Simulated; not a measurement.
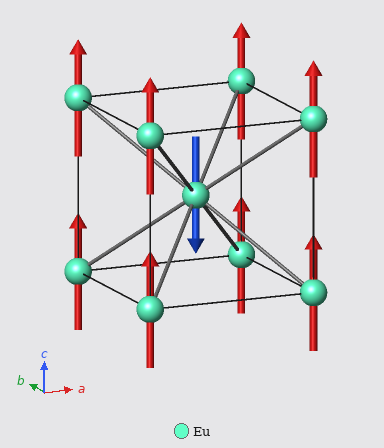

Crystal structure, ball-and-stick style, seen slightly off an axis. The frame is the simulation cell; atoms at its boundary are shown with their periodic copies. Arrows are the site magnetic moments above 0.25 μB; longer means larger, and red and blue are up and down (without spin-orbit coupling the axis itself is arbitrary).

This is the state reached for Eu. Method used: DFT, r2SCANh, plane waves (500 eV) with PAW, scalar-relativistic. It ran with the zone sampled with 4×4×4 points, Fermi-Dirac smearing of 0.1 eV, collinear spins.

Which kind of magnetic order is this?

Answer. Antiferromagnetic (within this cell). Site moments: 1 Eu +7.0 μB and 1 Eu −7.0 μB. The net spin moment of the whole cell is 0.0 μB.

It derives from a measured structure from the Crystallography Open Database. Earlier steps of the study may have refined or changed the cell and positions. A calculation with the program used it as input.

Timing: the run behind this (2 atoms in its input) took 21 s (wall time) on 4 threads (processor not recorded). The program was a development build.
